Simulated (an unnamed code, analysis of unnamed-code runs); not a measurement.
# The vacancy V_Cl (F centre) in LiCl (Fm-3m) at charge 0

One charge state (0) of a vacancy in LiCl (Fm-3m), run in a cell of 64 host atoms with 1 Cl taken out.

Main program and level: unnamed code; plane-wave PAW DFT, LDA; relaxation and single points of a defect supercell.

**1. The structure**

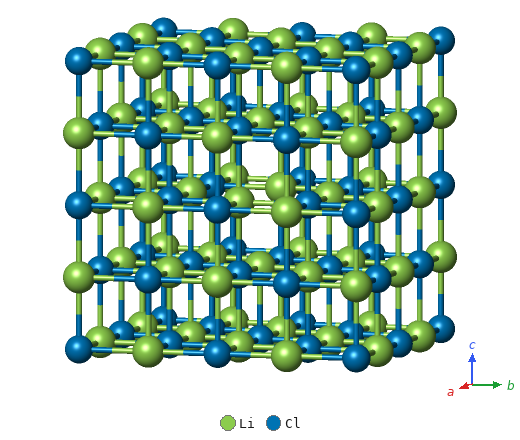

The starting structure, seen slightly off an axis (lithium green, chlorine blue). Some periodic images of atoms are drawn too.

The cell holds 63 atoms: 32 Li and 31 Cl. Its edges and angles: a = 9.929 Å, b = 9.929 Å, c = 9.929 Å, α = 90.0°, β = 90.0°, γ = 90.0°. It derives from LiCl (space group Fm-3m). Nearest the centre at fractional (0.250, 0.500, 0.500): Li27 at 2.48 Å, Li56 at 2.48 Å, Li25 at 2.48 Å, Li19 at 2.48 Å, Li12 at 2.48 Å, Li28 at 2.48 Å, Cl31 at 3.51 Å, Cl21 at 3.51 Å.

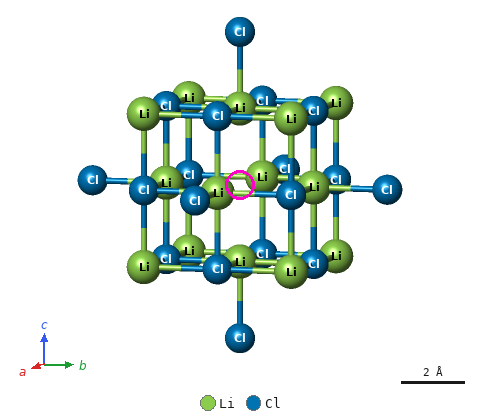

The atoms within 5 Å of the centre. A ring marks the centre wherever it is empty.

Known beforehand: the electronic dielectric constant, 3.15, and the static one, 9.36, computed on the host (DFPT, PBEsol, on the LDA cell), and a cell off the functional's own equilibrium shifts the ionic part.

The cell's shortest repeat is 9.9 Å.

The run is spin-polarised, with the moment locked to 1 μB.

**2. Geometry, LDA**

Random displacements of about 0.05 Å break the site symmetry at the start, so that the relaxation can reach a distorted minimum if there is one. Forces are taken at the zone centre alone. The electron count is odd, so at least one spin is unpaired; this run locks the moment at 1 μB.

The input, q0_M1.relax_smeared/input.yaml:

```yaml
crystal:
  lattice:
    - [9.92897872, 0.0, 0.0]
    - [0.0, 9.92897872, 0.0]
    - [0.0, 0.0, 9.92897872]
  atoms:
    - { symbol: Li, position: [0.0, 0.0, 0.0] }
    - { symbol: Li, position: [0.0, 0.25, 0.25] }
    - { symbol: Li, position: [0.25, 0.0, 0.25] }
    - { symbol: Li, position: [0.25, 0.25, 0.0] }
    - { symbol: Cl, position: [0.0, 0.0, 0.25] }
    - { symbol: Cl, position: [0.0, 0.25, 0.0] }
    - { symbol: Cl, position: [0.25, 0.0, 0.0] }
    - { symbol: Cl, position: [0.25, 0.25, 0.25] }
    - { symbol: Li, position: [0.0, 0.0, 0.5] }
    - { symbol: Li, position: [0.0, 0.25, 0.75] }
    - { symbol: Li, position: [0.25, 0.0, 0.75] }
    - { symbol: Li, position: [0.25, 0.25, 0.5] }
    - { symbol: Cl, position: [0.0, 0.0, 0.75] }
    - { symbol: Cl, position: [0.0, 0.25, 0.5] }
    - { symbol: Cl, position: [0.25, 0.0, 0.5] }
    - { symbol: Cl, position: [0.25, 0.25, 0.75] }
    - { symbol: Li, position: [0.0, 0.5, 0.0] }
    - { symbol: Li, position: [0.0, 0.75, 0.25] }
    - { symbol: Li, position: [0.25, 0.5, 0.25] }
    - { symbol: Li, position: [0.25, 0.75, 0.0] }
    - { symbol: Cl, position: [0.0, 0.5, 0.25] }
    - { symbol: Cl, position: [0.0, 0.75, 0.0] }
    - { symbol: Cl, position: [0.25, 0.5, 0.0] }
    - { symbol: Cl, position: [0.25, 0.75, 0.25] }
    - { symbol: Li, position: [0.0, 0.5, 0.5] }
    - { symbol: Li, position: [0.0, 0.75, 0.75] }
    - { symbol: Li, position: [0.25, 0.5, 0.75] }
    - { symbol: Li, position: [0.25, 0.75, 0.5] }
    - { symbol: Cl, position: [0.0, 0.5, 0.75] }
    - { symbol: Cl, position: [0.0, 0.75, 0.5] }
    - { symbol: Cl, position: [0.25, 0.75, 0.75] }
    - { symbol: Li, position: [0.5, 0.0, 0.0] }
    - { symbol: Li, position: [0.5, 0.25, 0.25] }
    - { symbol: Li, position: [0.75, 0.0, 0.25] }
    - { symbol: Li, position: [0.75, 0.25, 0.0] }
    - { symbol: Cl, position: [0.5, 0.0, 0.25] }
    - { symbol: Cl, position: [0.5, 0.25, 0.0] }
    - { symbol: Cl, position: [0.75, 0.0, 0.0] }
    - { symbol: Cl, position: [0.75, 0.25, 0.25] }
    - { symbol: Li, position: [0.5, 0.0, 0.5] }
    - { symbol: Li, position: [0.5, 0.25, 0.75] }
    - { symbol: Li, position: [0.75, 0.0, 0.75] }
    - { symbol: Li, position: [0.75, 0.25, 0.5] }
    - { symbol: Cl, position: [0.5, 0.0, 0.75] }
    - { symbol: Cl, position: [0.5, 0.25, 0.5] }
    - { symbol: Cl, position: [0.75, 0.0, 0.5] }
    - { symbol: Cl, position: [0.75, 0.25, 0.75] }
    - { symbol: Li, position: [0.5, 0.5, 0.0] }
    - { symbol: Li, position: [0.5, 0.75, 0.25] }
    - { symbol: Li, position: [0.75, 0.5, 0.25] }
    - { symbol: Li, position: [0.75, 0.75, 0.0] }
    - { symbol: Cl, position: [0.5, 0.5, 0.25] }
    - { symbol: Cl, position: [0.5, 0.75, 0.0] }
    - { symbol: Cl, position: [0.75, 0.5, 0.0] }
    - { symbol: Cl, position: [0.75, 0.75, 0.25] }
    - { symbol: Li, position: [0.5, 0.5, 0.5] }
    - { symbol: Li, position: [0.5, 0.75, 0.75] }
    - { symbol: Li, position: [0.75, 0.5, 0.75] }
    - { symbol: Li, position: [0.75, 0.75, 0.5] }
    - { symbol: Cl, position: [0.5, 0.5, 0.75] }
    - { symbol: Cl, position: [0.5, 0.75, 0.5] }
    - { symbol: Cl, position: [0.75, 0.5, 0.5] }
    - { symbol: Cl, position: [0.75, 0.75, 0.75] }
  host:
    repeats: [2, 2, 2]
    atoms:
      - { symbol: Li, position: [0.0, 0.0, 0.0] }
      - { symbol: Li, position: [0.0, 0.5, 0.5] }
      # ... 6 more atoms of the perfect host
basis:
  ecutwfc: 420
  xc_grid: 2
hamiltonian:
  xc: lda
kpoints:
  mp_grid: { grid: [1, 1, 1] }
magnetization:
  spin_polarized: true
  initial_magnetization: 1
  spin_locking: { lock_magnetization: hard }
scf:
  occupations: { method: fermi_dirac, width: 0.01 }
  max_iter: 60
output:
  forces: true
  charged_corrections:
    epsilon: 3.15
    static_epsilon: 9.36
    defect_position: [0.25, 0.5, 0.5]
relax:
  f_tol: 0.01
  max_steps: 80
  random_displacement: { amplitude: 0.05, seed: 7305 }
checkpoint:
  write: "../q0_M1.relax_smeared.run"
  compress: false
  write_wavefunctions: true
  write_every: 100000
```

The run is started by

```bash
dft run input.yaml --threads 4 --pin off --max-ram 7536MiB --backend cpu --events-out ev --progress --plain --runs-dir out
```

Numbers of over 12 decimals in the logs are rounded to 6 here.

Log:

```text
[... repeated set-up lines and file paths are left out, and long positions are rounded to six places ...]
Engine: dft, aarch64-unknown-linux-gnu
Pseudopotentials: kind: paw
Pseudopotential: Li, paw, valence charge 3, recommended cutoff 420 eV (normal), Li.paw
Pseudopotential: Cl, paw, valence charge 7, recommended cutoff 420 eV (normal), Cl.paw
Functional definition: SPW92
  exchange = slater_x
  correlation = pw_c
Crystal: 63 atoms, lattice volume = 978.845 Å³
Basis set: ecut = 420 eV, 19213 PW (Γ), exchange–correlation on 144×144×144 points (8 copies of the dense FFT grid, shifted against one another)
Bands: 220, of which v1, the nominal top of the filled ones, is band 157 counted from 1 (156 counted from 0)
Symmetry: 1 space group operations
k-points: 1
Non-local potential: Li, projectors of the file, l = 0: 3, l = 1: 2, l = 2: 1
Non-local potential: Cl, projectors of the file, l = 0: 2, l = 1: 2, l = 2: 2
PAW form: soft (Blöchl's): semilocal exchange-correlation on the pseudo side does not see the compensation charge
PAW frozen core: Cl, regenerated for the run's functional, and the local potential with it (the file was generated under x = pbe(κ = 0.804, μ = 0.219515), c = pbe(β = 0.066725))
PAW one-centre angular grid: Li, 110 points (default); XC on 64 Gauss nodes
PAW one-centre angular grid: Cl, 110 points (default); XC on 64 Gauss nodes
Initial density: superposition of atomic densities (chi_scale 0.1, normalization cell, long waves kept (reshape's long-wave potential 0.21 eV rms))
Starting moments: Σ|m| = 1 μB on 63 of 63 sites
Initial wavefunctions: pseudopotential atomic-orbital guess
Functional: x = slater, c = lda
iter 1 solved again at ethr=2.22e-3 eV; its pass at ethr=3.10e-3 eV (dr2=6.93e0 eV) is discarded
SCF iter   1: F=—  HF=-38935.643071 eV  |F-HF|=—  |Δ(HF+E_count)|=         —  Δρ=1.48e-2 (↑1.28e-2 ↓1.48e-2)  dr2=6.95e0  dr2_m=4.95e-2  M=1.000 μB ∫|m|=1.008 μB  β_m=0.30  ethr=2.22e-3  ⟨swp⟩=2.5  Hψ=3273  notcnv=0
preconditioner: auto → Resta (q_TF=auto, 2.256 Å⁻¹)  ε∞=3.2  [insulator: Δε(μ)=2.654 eV  Ē_g=12.752 eV  σ=0.010 eV  W_gap=1.00  n_scr=178 (ndim 8)  ℏωp=18.7 eV  f_vac=0.000  D(μ)=0.00/eV (n_scr^D=0)  ε∞_Penn≈3.2]
spin=Collinear: Resta preconditioning applied to the charge; magnetization (m = ρ↑ − ρ↓) channel mixes plain (no charge-response kernel on spin).
SCF iter   2: F=—  HF=-38934.767750 eV  |F-HF|=—  |Δ(HF+E_count)|=   8.75e-1  Δρ=1.07e-2 (↑9.29e-3 ↓1.07e-2)  dr2=3.61e0  dr2_m=2.56e-2  M=1.000 μB ∫|m|=1.010 μB  β_m=0.65  ethr=2.22e-3  ⟨swp⟩=2.0  Hψ=567  notcnv=0
SCF iter   3: F=—  HF=-38933.708959 eV  |F-HF|=—  |Δ(HF+E_count)|=    1.06e0  Δρ=1.15e-3 (↑1.13e-3 ↓1.15e-3)  dr2=6.76e-2  dr2_m=5.70e-5  M=1.000 μB ∫|m|=1.020 μB  β_m=0.73  ethr=1.15e-3  ⟨swp⟩=4.0  Hψ=984  notcnv=0  defer=59
SCF iter   4: F=—  HF=-38933.702012 eV  |F-HF|=—  |Δ(HF+E_count)|=   6.95e-3  Δρ=3.52e-4 (↑3.01e-4 ↓3.52e-4)  dr2=2.50e-3  dr2_m=3.67e-5  M=1.000 μB ∫|m|=1.020 μB  β_m=0.87  ethr=2.16e-5  ⟨swp⟩=3.0  Hψ=715  notcnv=0  defer=118
SCF iter   5: F=—  HF=-38933.708208 eV  |F-HF|=—  |Δ(HF+E_count)|=   6.20e-3  Δρ=3.57e-5 (↑3.03e-5 ↓3.57e-5)  dr2=6.09e-5  dr2_m=8.16e-7  M=1.000 μB ∫|m|=1.018 μB  β_m=0.87  ethr=7.99e-7  ⟨swp⟩=3.5  Hψ=541  notcnv=0  defer=118
SCF iter   6: F=—  HF=-38933.709124 eV  |F-HF|=—  |Δ(HF+E_count)|=   9.16e-4  Δρ=9.37e-6 (↑8.19e-6 ↓9.37e-6)  dr2=5.09e-6  dr2_m=7.34e-8  M=1.000 μB ∫|m|=1.018 μB  β_m=0.93  ethr=1.95e-8  ⟨swp⟩=2.0  Hψ=621  notcnv=0  defer=118
SCF iter   7: F=-38933.709125 eV  HF=-38933.709126 eV  |F-HF|=1.46e-7  |Δ(HF+E_count)|=   1.17e-6  Δρ=1.97e-6 (↑1.85e-6 ↓1.97e-6)  dr2=3.06e-7  dr2_m=8.83e-10  M=1.000 μB ∫|m|=1.018 μB  ethr=7.99e-10  ⟨swp⟩=3.5  Hψ=1009  notcnv=0
SCF 1 converged in 7 iterations: F = -38933.709125 eV  dr2 = 3.06e-7
  greatest PAW one-centre occupation: 1.000 electrons in one spin orbital (limit 2), on the Li atom at site 34 (counted from 0), in its partial waves of l = 0
relax step   1: F+E_penalty+E_count = -38933.70912542 eV  Δ(F+E_penalty+E_count) = +0.000e0 eV  max|allowed force component| = 2.473e-1 eV/Å  Δτ_max = 0.0000 Å  (7 SCF iters, dr2 threshold 2.50e-6 eV, accepted)
[... the SCF cycles and remarks between the steps are left out from here to the last step ...]
relax step   2: F+E_penalty+E_count = -38933.85576272 eV  Δ(F+E_penalty+E_count) = -1.466e-1 eV  max|allowed force component| = 1.123e-1 eV/Å  Δτ_max = 0.0803 Å  (5 SCF iters, dr2 threshold 3.82e-6 eV, accepted)
relax step   3: F+E_penalty+E_count = -38933.92253811 eV  Δ(F+E_penalty+E_count) = -6.678e-2 eV  max|allowed force component| = 6.259e-3 eV/Å  Δτ_max = 0.0756 Å  (6 SCF iters, dr2 threshold 7.88e-7 eV, accepted)
iter 1 solved again at ethr=1.98e-11 eV; its pass at ethr=3.10e-3 eV (dr2=6.20e-8 eV) is discarded
SCF iter   1: F=—  HF=-38933.922538 eV  |F-HF|=—  |Δ(HF+E_count)|=         —  Δρ=1.35e-6 (↑1.20e-6 ↓1.35e-6)  dr2=6.15e-8  dr2_m=3.87e-10  M=1.000 μB ∫|m|=1.019 μB  β_m=0.30  ethr=1.98e-11  ⟨swp⟩=1.0  Hψ=1218  notcnv=0  defer=117
SCF iter   2: F=-38933.922538 eV  HF=-38933.922538 eV  |F-HF|=2.90e-9  |Δ(HF+E_count)|=   1.58e-9  Δρ=9.30e-7 (↑8.27e-7 ↓9.30e-7)  dr2=2.69e-8  dr2_m=2.02e-10  M=1.000 μB ∫|m|=1.019 μB  ethr=1.97e-11  ⟨swp⟩=3.0  Hψ=844  notcnv=0
SCF 4 converged in 2 iterations: F = -38933.922538 eV  dr2 = 2.69e-8
relax step   4: F+E_penalty+E_count = -38933.92253812 eV  Δ(F+E_penalty+E_count) = -1.285e-8 eV  max|allowed force component| = 6.261e-3 eV/Å  Δτ_max = 0.0000 Å  (2 SCF iters, accepted)
NSCF: frozen V_eff on 1 k-points
the band table was solved once a step of the walk had ended and its energy, with any forces and stress, was formed, with the checks that follow a solve (2251 applications of the Hamiltonian). They found nothing against the state; [...]
SCF converged after 2 iterations
Magnetization: 1.0000 μB (157.0000 up, 156.0000 down)
Absolute magnetization: 1.0176 μB (∫|ρ↑−ρ↓|, with the PAW one-centre terms)
Spin contamination: 0.0009 ħ² per cell (⟨S²⟩ above its minimum at these occupations)
Per-site moments (μB) at R_I (Å): [(0.000119096, 1.022834), (2.9937524462965256e-5, 1.022270), (0.0013241, 1.020429), [... 60 left out ...]
Free energy (F): -38933.922538 eV
Harris-Foulkes:  -38933.922538 eV  (|F-HF|=2.90e-9)
Internal energy: -38933.922538 eV  (E = F + TS)
E sigma→0 (E₀):  -38933.922538 eV
Fermi energy:    6.787831 (↑ 7.548345, ↓ 4.685017) eV
--- Per-component energies (eV) ---
  E_band       = -3106.440217
  E_kinetic    = 5740.657800
  E_local      = -9972.467820  (includes V_loc(G=0)·N_el)
  E_nonlocal   = -116.834653
  E_hartree    = 2902.385317
  E_xc         = -3652.938202
  E_vxc        = -4247.172162  (∫ρ·V_xc dr)
  E_paw        = -19978.852973  (= ΣΔE_a)
  E_vpaw       = -315.398354  (= ΣTr[D̂ρ^β])
  E_aug_tail   = 0.003584  (compensation charges beyond the density's cutoff)
  E_ewald      = -13861.780834
  E_core_change = 5.905244  (= ΣΔE_core)
  E_smearing   = -0.000000  (= −TS)
  E_closure    = 0.000000  (closes the sum)
  Σ components = -38933.922538   (vs F -38933.922538, Δ=0.00e0)
--- Forces (eV/Å), atoms counted from 1 ---
  atom   1  Li     0.00086863    -0.00312638    -0.00338954
  atom   2  Li    -0.00219434    -0.00356004    -0.00012553
  [... 9 atoms left out ...]
  atom  12  Li     0.00308736    -0.00025166    -0.00032621
  [... 6 atoms left out ...]
  atom  19  Li    -0.00386593     0.00400652    -0.00067962
  [... 1 atom left out ...]
  atom  21  Cl    -0.00056698    -0.00302469    -0.00038361
  [... 2 atoms left out ...]
  atom  24  Cl    -0.00055648     0.00051075     0.00206030
  atom  25  Li     0.00024596     0.00101034     0.00161359
  [... 1 atom left out ...]
  atom  27  Li     0.00385994    -0.00090435     0.00626089
  atom  28  Li     0.00325846     0.00283135     0.00398796
  [... 2 atoms left out ...]
  atom  31  Cl    -0.00124709    -0.00309753    -0.00082000
  [... 24 atoms left out ...]
  atom  56  Li     0.00524977     0.00048583    -0.00070602
  [... 3 atoms left out ...]
  atom  60  Cl    -0.00148249    -0.00012230    -0.00057224
  [... 3 atoms left out ...]
  max |Σ_I F_I| component: 6.99e-6 eV/Å
--- Band table (eV) ---
  k-point 0 ↑: bands = ["-40.1368", "-40.1342", "-40.1339", "-40.1336", [... 212 left out ...] "12.1542", "12.1545", "12.1592", "12.1656"]
  k-point 0 ↓: bands = ["-40.1362", "-40.1338", "-40.1335", "-40.1332", [... 212 left out ...] "12.1674", "12.1681", "12.1685", "12.1693"]
--- Relaxed structure (4 steps of the walk, 4 accepted, 0 SCFs on fresh bases) ---
  F+E_penalty+E_count = -38933.92253812 eV   max|allowed force component| = 6.261e-3 eV/Å
  atoms:
    - { symbol: Li, position: [0.000833, 0.000684, 0.000692] }
    - { symbol: Li, position: [0.001029, 0.250867, 0.250646] }
    [... 9 atoms left out ...]
    - { symbol: Li, position: [0.250211, 0.251065, 0.500443] }
    [... 6 atoms left out ...]
    - { symbol: Li, position: [0.250975, 0.500065, 0.251061] }
    [... 1 atom left out ...]
    - { symbol: Cl, position: [0.002084, 0.500466, 0.251576] }
    [... 2 atoms left out ...]
    - { symbol: Cl, position: [0.250655, 0.748933, 0.251432] }
    - { symbol: Li, position: [0.001108, 0.500248, 0.500113] }
    [... 1 atom left out ...]
    - { symbol: Li, position: [0.250229, 0.500475, 0.748690] }
    - { symbol: Li, position: [0.250246, 0.749268, 0.499896] }
    [... 2 atoms left out ...]
    - { symbol: Cl, position: [0.250495, 0.749216, 0.748839] }
    [... 24 atoms left out ...]
    - { symbol: Li, position: [0.499011, 0.500371, 0.500342] }
    [... 3 atoms left out ...]
    - { symbol: Cl, position: [0.499134, 0.500427, 0.748977] }
    [... 3 atoms left out ...]
```

Wall time 36 s (4 threads of Arm Neoverse V1, shared host); peak memory 1.4 GiB; 2.3 min of CPU time.

Relaxation path:

| step | energy less that of the first step (eV) | largest force component (eV/Å) |
| --- | --- | --- |
| 1 | 0.0000 | 0.2473 |
| 2 | -0.1466 | 0.1123 |
| 3 | -0.2134 | 0.0063 |
| 4 | -0.2134 | 0.0063 |

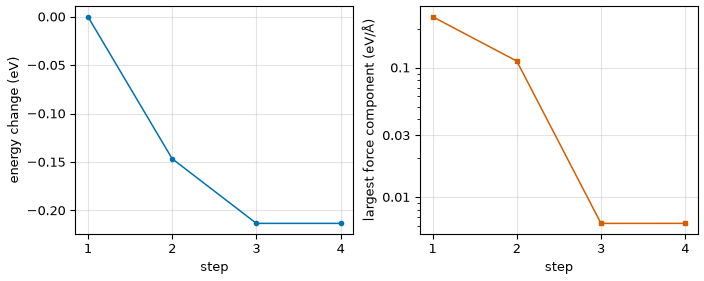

Energy and largest force along the relaxation.

The atoms that moved most (Å, from the sites as typed, ahead of the random displacement, the mean shift of all atoms taken out):

| atom | dx | dy | dz | length |
| --- | --- | --- | --- | --- |
| Cl21 | 0.015 | 0.001 | 0.012 | 0.020 |
| Cl60 | -0.014 | 0.001 | -0.013 | 0.019 |
| Cl29 | 0.012 | 0.000 | -0.015 | 0.019 |
| Cl16 | 0.001 | 0.014 | -0.012 | 0.019 |
| Cl8 | 0.001 | 0.012 | 0.014 | 0.019 |
| Cl31 | 0.000 | -0.011 | -0.015 | 0.019 |
| Cl45 | -0.014 | 0.012 | 0.001 | 0.019 |
| Cl61 | -0.014 | -0.012 | 0.000 | 0.018 |

The largest force component ends at 0.0063 eV/Å, within the tolerance of 0.01 eV/Å. The energy fell by 0.21 eV, counted from the randomly displaced start.

Neighbours of the ideal centre at the end:

| atom | distance (Å) |
| --- | --- |
| Li27 | 2.469 |
| Li25 | 2.471 |
| Li12 | 2.472 |
| Li19 | 2.472 |
| Li56 | 2.472 |
| Li28 | 2.475 |
| Cl21 | 3.485 |
| Cl14 | 3.486 |
| Cl8 | 3.487 |
| Cl29 | 3.490 |
| Cl30 | 3.491 |
| Cl16 | 3.492 |
| Cl24 | 3.493 |
| Cl45 | 3.493 |
| Cl52 | 3.494 |
| Cl31 | 3.497 |

[end of part 1 of 2]

[Logs are printed without paths, hosts, clocks, repeated set-up lines and the standing remarks that a program may print on its own settings, such as how far it seeks lower states.]

[Hosts, paths, dates, database ids (printed as entryN), source tags and the programs' standing remarks are cut or masked in the printed files.]

[A defect's name tells the site on which it was built; relaxed atoms can leave that site.]

[For some hosts the program warned that the k-mesh of the response run may be too coarse for force constants and the static dielectric constant; such warnings are not shown here.]
